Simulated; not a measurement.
## Single-point calculation of BaEuS2 (part 1 of 2)

The run: single-point calculation of BaEuS2 (P4/mmm, 4 atoms in the cell). Method and program: DFT, PBE, plane waves, PAW, Ueff = 6 eV on Eu f, spin-polarised.

The structure derives from a Materials Project entry. Figures and captions count atoms from 1; the log counts them from 0 in places.

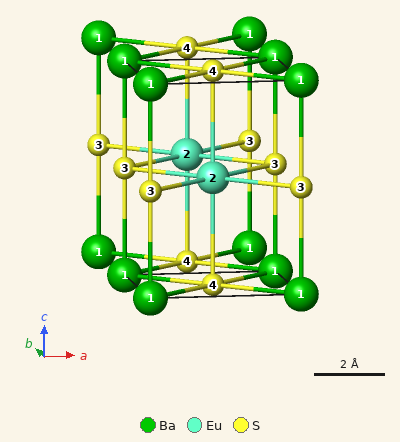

The input geometry (ball-and-stick view of the cell of the calculation, repeated 1 × 2 × 1, seen at an oblique angle; atoms are numbered from 1 in the order of the input). Near neighbours in the crystal (not all of them lie inside the picture): Ba has 6 S at 3.13 Å; Eu has 6 S at 3.13 Å; S has 2 Ba at 3.13 Å and 4 Eu at 3.13 Å; S has 4 Ba at 3.13 Å and 2 Eu at 3.13 Å.

The input
```yaml
crystal:
  lattice:
    - [4.4219981068, 0.0, 0.0]
    - [0.0, 4.4219981068, 0.0]
    - [0.0, 0.0, 6.2552101512]
  atoms:
    - { symbol: Ba, position: [0.0, 0.0, 0.0] }
    - { symbol: Eu, position: [0.5, 0.5, 0.5], spin: 7.0 }
    - { symbol: S, position: [0.0, 0.0, 0.5] }
    - { symbol: S, position: [0.5, 0.5, 0.0] }
basis:
  ecutwfc: 420
  ecutrho_ratio: 4
kpoints:
  mp_grid: { grid: [6, 6, 4] }
hamiltonian:
  xc: pbe
  hubbard: { sites: [{ species: Eu, l: f, u_eff: 6.0 }] }
scf:
  occupations: { method: gaussian, width: 0.05 }
  mixing: { algorithm: anderson, beta: 0.2, ndim: 2 }
output:
  forces: true
  stress: true
  write_density: true
  write_potential: true
  elf: true
  volumetric_format: npy
magnetization:
  spin_polarized: true
```

Launch command:
```bash
dft run input.yaml --threads 4 --pin off --max-ram 6144MiB --backend cpu --events-out ev --progress --plain --runs-dir out
```

Output
```
Ba: projections on atomic orbitals take those of the free atom [Kr 4d10] 5s2 5p6 6s2, of charge +0.00 (hamiltonian.pseudopotentials.projection_atoms); the dataset's partial waves leave at most 9.7e-6 of an orbital's norm unspanned inside its sphere
Eu: projections on atomic orbitals take those of the free atom [Kr 4d10] 4f7 5s2 5p6 5d0 6s2, of charge +0.00 (hamiltonian.pseudopotentials.projection_atoms); the dataset's partial waves leave at most 1.0e-3 of an orbital's norm unspanned inside its sphere
S: projections on atomic orbitals take those of the free atom [Ne] 3s2 3p4, of charge +0.00 (hamiltonian.pseudopotentials.projection_atoms); the dataset's partial waves leave at most 1.6e-7 of an orbital's norm unspanned inside its sphere
Engine: dft, x86_64-unknown-linux-gnu
Pseudopotentials: kind: paw
Pseudopotential: Ba, paw, valence charge 10, recommended cutoff 420 eV (normal), Ba.paw
Pseudopotential: Eu, paw, valence charge 17, recommended cutoff 420 eV (normal), Eu.paw
Pseudopotential: S, paw, valence charge 6, recommended cutoff 420 eV (normal), S.paw
Functional definition: PBE
  parameter kappa = 0.804
  parameter beta = 0.06672455060314922
  exchange = pbe_x(kappa = kappa, mu = beta*pi^2/3)
  correlation = pbe_c(beta = beta)
Crystal: 4 atoms, lattice volume = 122.315 Å³
Basis set: ecut = 420 eV, 2429 PW (Γ), exchange–correlation on 60×60×90 points (8 copies of the dense FFT grid, shifted against one another)
Bands: 32, of which v1, the nominal top of the filled ones, is band 20 counted from 1 (19 counted from 0)
Symmetry: 16 space group operations
Space group: P4/mmm (ITA 123), of the structure as read, at distance tolerance 5.0e-5 Å
Magnetic group: BNS 123.339 (UNI 999), of the structure as read, at distance tolerance 5.0e-5 Å
k-points: 30 of 144
Non-local potential: Ba, projectors of the file, l = 0: 3, l = 1: 2, l = 2: 2, l = 3: 2
Non-local potential: Eu, projectors of the file, l = 0: 3, l = 1: 2, l = 2: 2, l = 3: 3
Non-local potential: S, projectors of the file, l = 0: 2, l = 1: 2, l = 2: 2
PAW form: soft (Blöchl's): semilocal exchange-correlation on the pseudo side does not see the compensation charge
PAW one-centre angular grid: Ba, 194 points (default); XC on 64 Gauss nodes
PAW one-centre angular grid: Eu, 590 points (default); XC on 64 Gauss nodes
PAW one-centre angular grid: S, 110 points (default); XC on 64 Gauss nodes
Initial density: superposition of atomic densities (chi_scale 0.1, normalization cell, long waves kept (reshape's long-wave potential 0.03 eV rms))
Initial wavefunctions: pseudopotential atomic-orbital guess
Functional: x = pbe(κ = 0.804, μ = 0.2195149727645171), c = pbe(β = 0.06672455060314922)
SCF iter   1: F=—  HF=-16527.234197 eV  |F-HF|=—  |Δ(HF+E_count)|=         —  Δρ=3.31e-2 (↑3.31e-2 ↓2.28e-2)  dr2=3.54e0  dr2_m=4.52e-1  M=6.937 μB ∫|m|=7.003 μB  β_m=0.80  ethr=3.10e-3  ⟨swp⟩=12.3  Hψ=14388  notcnv=0  defer=39
preconditioner: auto → Resta (q_TF=auto, 2.255 Å⁻¹)  ε∞=3.5  [insulator: Δε(μ)=0.125 eV  Ē_g=11.977 eV  σ=0.050 eV  W_gap=0.60  n_scr=28 (ndim 2)  ℏωp=19.0 eV  f_vac=0.000  D(μ)=0.15/eV (n_scr^D=0)  ε∞_Penn≈3.5]
spin=Collinear: Resta preconditioning applied to the charge; magnetization (m = ρ↑ − ρ↓) channel mixes plain (no charge-response kernel on spin).
SCF iter   2: F=—  HF=-16527.518088 eV  |F-HF|=—  |Δ(HF+E_count)|=   2.84e-1  Δρ=1.78e-2 (↑1.78e-2 ↓1.51e-2)  dr2=2.25e0  dr2_m=1.94e-2  M=6.963 μB ∫|m|=7.059 μB  β_m=0.80  ethr=3.10e-3  ⟨swp⟩=3.8  Hψ=4015  notcnv=0  κ⁻¹=1.0e0(r=1)
SCF iter   3: F=—  HF=-16527.754495 eV  |F-HF|=—  |Δ(HF+E_count)|=   2.36e-1  Δρ=1.06e-2 (↑8.40e-3 ↓1.06e-2)  dr2=6.59e-1  dr2_m=1.58e-2  M=7.000 μB ∫|m|=7.141 μB  β_m=0.80  ethr=3.10e-3  ⟨swp⟩=5.3  Hψ=6389  notcnv=0  defer=8  κ⁻¹=1.0e0(r=1)
SCF iter   4: F=—  HF=-16528.228557 eV  |F-HF|=—  |Δ(HF+E_count)|=   4.74e-1  Δρ=5.03e-3 (↑4.12e-3 ↓5.03e-3)  dr2=9.40e-2  dr2_m=7.56e-3  M=7.000 μB ∫|m|=7.165 μB  β_m=0.80  ethr=1.69e-3  ⟨swp⟩=5.5  Hψ=5645  notcnv=0  defer=10  κ⁻¹=1.0e0(r=1)
SCF iter   5: F=—  HF=-16528.304572 eV  |F-HF|=—  |Δ(HF+E_count)|=   7.60e-2  Δρ=3.12e-3 (↑2.80e-3 ↓3.12e-3)  dr2=4.25e-2  dr2_m=2.18e-4  M=7.000 μB ∫|m|=7.158 μB  β_m=0.80  ethr=2.41e-4  ⟨swp⟩=5.6  Hψ=4241  notcnv=0  defer=12  κ⁻¹=1.0e0(r=1)
SCF iter   6: F=—  HF=-16528.303529 eV  |F-HF|=—  |Δ(HF+E_count)|=   1.04e-3  Δρ=2.30e-3 (↑2.26e-3 ↓2.30e-3)  dr2=2.53e-2  dr2_m=1.06e-3  M=7.000 μB ∫|m|=7.151 μB  β_m=0.80  ethr=1.09e-4  ⟨swp⟩=4.6  Hψ=3699  notcnv=0  defer=6  κ⁻¹=1.0e0(r=1)
SCF iter   7: F=—  HF=-16528.300784 eV  |F-HF|=—  |Δ(HF+E_count)|=   2.75e-3  Δρ=1.62e-3 (↑1.62e-3 ↓1.52e-3)  dr2=1.67e-2  dr2_m=1.57e-4  M=7.000 μB ∫|m|=7.146 μB  β_m=0.80  ethr=6.48e-5  ⟨swp⟩=2.8  Hψ=3027  notcnv=0  κ⁻¹=1.0e0(r=1)
SCF iter   8: F=—  HF=-16528.298828 eV  |F-HF|=—  |Δ(HF+E_count)|=   1.96e-3  Δρ=9.43e-4 (↑7.01e-4 ↓9.43e-4)  dr2=5.24e-3  dr2_m=2.58e-4  M=7.000 μB ∫|m|=7.139 μB  β_m=0.80  ethr=4.28e-5  ⟨swp⟩=3.9  Hψ=3822  notcnv=0  defer=1  κ⁻¹=1.0e0(r=1)
SCF iter   9: F=—  HF=-16528.298366 eV  |F-HF|=—  |Δ(HF+E_count)|=   4.62e-4  Δρ=8.05e-4 (↑8.05e-4 ↓5.48e-4)  dr2=2.04e-3  dr2_m=3.06e-4  M=7.000 μB ∫|m|=7.138 μB  β_m=0.80  ethr=1.34e-5  ⟨swp⟩=4.2  Hψ=3872  notcnv=0  defer=3  κ⁻¹=1.0e0(r=1)
SCF iter  10: F=—  HF=-16528.299511 eV  |F-HF|=—  |Δ(HF+E_count)|=   1.15e-3  Δρ=6.67e-4 (↑6.67e-4 ↓3.57e-4)  dr2=1.48e-3  dr2_m=6.70e-5  M=7.000 μB ∫|m|=7.139 μB  β_m=0.80  ethr=5.23e-6  ⟨swp⟩=2.9  Hψ=2949  notcnv=0  κ⁻¹=1.0e0(r=1)
SCF iter  11: F=—  HF=-16528.300885 eV  |F-HF|=—  |Δ(HF+E_count)|=   1.37e-3  Δρ=5.05e-4 (↑5.05e-4 ↓4.01e-4)  dr2=1.09e-3  dr2_m=5.04e-6  M=7.000 μB ∫|m|=7.141 μB  β_m=0.80  ethr=3.80e-6  ⟨swp⟩=2.2  Hψ=2210  notcnv=0  defer=1  κ⁻¹=1.0e0(r=1)
SCF iter  12: F=—  HF=-16528.302273 eV  |F-HF|=—  |Δ(HF+E_count)|=   1.39e-3  Δρ=3.90e-4 (↑3.07e-4 ↓3.90e-4)  dr2=5.88e-4  dr2_m=2.96e-6  M=7.000 μB ∫|m|=7.142 μB  β_m=0.80  ethr=2.80e-6  ⟨swp⟩=2.2  Hψ=2376  notcnv=0  κ⁻¹=1.0e0(r=1)
SCF iter  13: F=—  HF=-16528.302998 eV  |F-HF|=—  |Δ(HF+E_count)|=   7.24e-4  Δρ=2.58e-4 (↑1.71e-4 ↓2.58e-4)  dr2=2.42e-4  dr2_m=4.75e-6  M=7.000 μB ∫|m|=7.142 μB  β_m=0.80  ethr=1.51e-6  ⟨swp⟩=2.8  Hψ=3329  notcnv=0  κ⁻¹=1.0e0(r=1)
Initial density: handed on by an earlier stage of this run
iter 1 solved again at ethr=6.91e-7 eV; its pass at ethr=2.56e-6 eV (dr2=2.70e-4 eV) is discarded
SCF iter   1: F=—  HF=-16528.302998 eV  |F-HF|=—  |Δ(HF+E_count)|=         —  Δρ=2.58e-4 (↑1.77e-4 ↓2.58e-4)  dr2=2.50e-4  dr2_m=4.13e-6  M=7.000 μB ∫|m|=7.142 μB  ethr=6.91e-7  ⟨swp⟩=3.1  Hψ=19594  notcnv=0  defer=3
iteration 1: the SCF starts in the orbital order of the open f shells that the search before it chose, by its bands or by converging an SCF in each of two, with that order's moments; no other order was found more than 0.2 meV higher (one found slightly lower counts as degenerate)
preconditioner: auto → Resta (q_TF=auto, 2.255 Å⁻¹)  ε∞=3.4  [insulator: Δε(μ)=1.647 eV  Ē_g=12.783 eV  σ=0.050 eV  W_gap=1.00  n_scr=28 (ndim 2)  ℏωp=19.9 eV  f_vac=0.000  D(μ)=0.00/eV (n_scr^D=0)  ε∞_Penn≈3.4]
spin=Collinear: Resta preconditioning applied to the charge; magnetization (m = ρ↑ − ρ↓) channel mixes plain (no charge-response kernel on spin).
SCF iter   2: F=—  HF=-16528.303156 eV  |F-HF|=—  |Δ(HF+E_count)|=   1.58e-4  Δρ=4.58e-4 (↑4.58e-4 ↓1.03e-4)  dr2=3.56e-4  dr2_m=4.22e-5  M=7.000 μB ∫|m|=7.142 μB  β_m=0.80  ethr=6.41e-7  ⟨swp⟩=2.7  Hψ=3677  notcnv=0  defer=1
SCF iter   3: F=—  HF=-16528.303053 eV  |F-HF|=—  |Δ(HF+E_count)|=   1.03e-4  Δρ=1.57e-4 (↑1.44e-4 ↓1.57e-4)  dr2=1.22e-4  dr2_m=1.68e-7  M=7.000 μB ∫|m|=7.142 μB  β_m=0.80  ethr=6.41e-7  ⟨swp⟩=2.1  Hψ=2910  notcnv=0  defer=2  κ⁻¹=1.0e0(r=1)
SCF iter   4: F=—  HF=-16528.303019 eV  |F-HF|=—  |Δ(HF+E_count)|=   3.44e-5  Δρ=8.74e-5 (↑3.36e-5 ↓8.74e-5)  dr2=1.35e-5  dr2_m=3.00e-6  M=7.000 μB ∫|m|=7.141 μB  β_m=0.80  ethr=3.14e-7  ⟨swp⟩=2.0  Hψ=2887  notcnv=0  defer=2  κ⁻¹=1.0e0(r=1)
SCF iter   5: F=—  HF=-16528.303017 eV  |F-HF|=—  |Δ(HF+E_count)|=   1.77e-6  Δρ=2.07e-5 (↑2.05e-5 ↓2.07e-5)  dr2=2.06e-6  dr2_m=1.83e-7  M=7.000 μB ∫|m|=7.141 μB  β_m=0.80  ethr=3.46e-8  ⟨swp⟩=1.5  Hψ=2598  notcnv=0  defer=2  κ⁻¹=1.0e0(r=1)
SCF iter   6: F=—  HF=-16528.303015 eV  |F-HF|=—  |Δ(HF+E_count)|=   1.67e-6  Δρ=1.55e-5 (↑1.06e-5 ↓1.55e-5)  dr2=8.59e-7  dr2_m=3.49e-8  M=7.000 μB ∫|m|=7.141 μB  β_m=0.80  ethr=5.27e-9  ⟨swp⟩=1.6  Hψ=2536  notcnv=0  defer=2  κ⁻¹=1.0e0(r=1)
SCF iter   7: F=—  HF=-16528.303015 eV  |F-HF|=—  |Δ(HF+E_count)|=   6.00e-7  Δρ=1.12e-5 (↑8.44e-6 ↓1.12e-5)  dr2=4.50e-7  dr2_m=3.39e-8  M=7.000 μB ∫|m|=7.141 μB  β_m=0.80  ethr=2.20e-9  ⟨swp⟩=1.6  Hψ=2213  notcnv=0  defer=2  κ⁻¹=1.0e0(r=1)
SCF iter   8: F=—  HF=-16528.303015 eV  |F-HF|=—  |Δ(HF+E_count)|=   1.35e-7  Δρ=3.92e-6 (↑3.21e-6 ↓3.92e-6)  dr2=6.63e-8  dr2_m=1.41e-9  M=7.000 μB ∫|m|=7.141 μB  β_m=0.80  ethr=2.56e-10  ⟨swp⟩=10.6  Hψ=13816  notcnv=0  κ⁻¹=1.0e0(r=1)
SCF iter   9: F=—  HF=-16528.303015 eV  |F-HF|=—  |Δ(HF+E_count)|=   8.22e-9  Δρ=3.98e-6 (↑3.98e-6 ↓2.85e-6)  dr2=4.46e-8  dr2_m=2.06e-9  M=7.000 μB ∫|m|=7.141 μB  β_m=0.80  ethr=1.70e-10  ⟨swp⟩=8.6  Hψ=9965  notcnv=0  κ⁻¹=1.0e0(r=1)
SCF iter  10: F=—  HF=-16528.303015 eV  |F-HF|=—  |Δ(HF+E_count)|=   6.18e-9  Δρ=3.69e-6 (↑3.69e-6 ↓2.50e-6)  dr2=3.71e-8  dr2_m=8.80e-10  M=7.000 μB ∫|m|=7.141 μB  β_m=0.80  ethr=1.14e-10  ⟨swp⟩=7.7  Hψ=9263  notcnv=0  κ⁻¹=1.0e0(r=1)
SCF iter  11: F=-16528.303015 eV  HF=-16528.303015 eV  |F-HF|=1.59e-9  |Δ(HF+E_count)|=  7.53e-10  Δρ=2.56e-6 (↑2.56e-6 ↓2.34e-6)  dr2=2.35e-8  dr2_m=1.68e-11  M=7.000 μB ∫|m|=7.141 μB  ethr=9.51e-11  ⟨swp⟩=8.0  Hψ=9470  notcnv=0
SCF 1 converged in 11 iterations: F = -16528.303015 eV  dr2 = 2.35e-8
  greatest PAW one-centre occupation: 1.000 electrons in one spin orbital (limit 2), on the Eu atom at site 1 (counted from 0), in its partial waves of l = 0
this state was not tested for a lower state beside it, because the mixer in use, unlike msr1, does not test its closes by its own steps (another_mixer; see scf.mixing.algorithm and scf.lower_state_search)
SCF converged after 24 iterations (13 of them in the search for the orbital order of the open f shells)
Magnetization: 7.0000 μB (23.0000 up, 16.0000 down)
Absolute magnetization: 7.1413 μB (∫|ρ↑−ρ↓|, with the PAW one-centre terms)
Spin contamination: 0.0083 ħ² per cell (⟨S²⟩ above its minimum at these occupations)
Per-site moments (μB) at R_I (Å): [(0.0029475093834762786, 1.2898152496813464), (6.903592434807529, 1.2898152496813464), (-0.04429429750094697, 1.2898152496813464), (-0.022340972767071136, 1.2898152496813464)]
Free energy (F): -16528.303015 eV
Harris-Foulkes:  -16528.303015 eV  (|F-HF|=1.59e-9)
Internal energy: -16528.303015 eV  (E = F + TS)
E sigma→0 (E₀):  -16528.303015 eV
Fermi energy:    7.605086 eV
```

The run behind this (4 atoms in its input) took 6.2 s on 4 threads of AMD EPYC 9R45 (Zen 5), with a peak memory of 0.66 GiB. The host was shared, and the program was a development build.
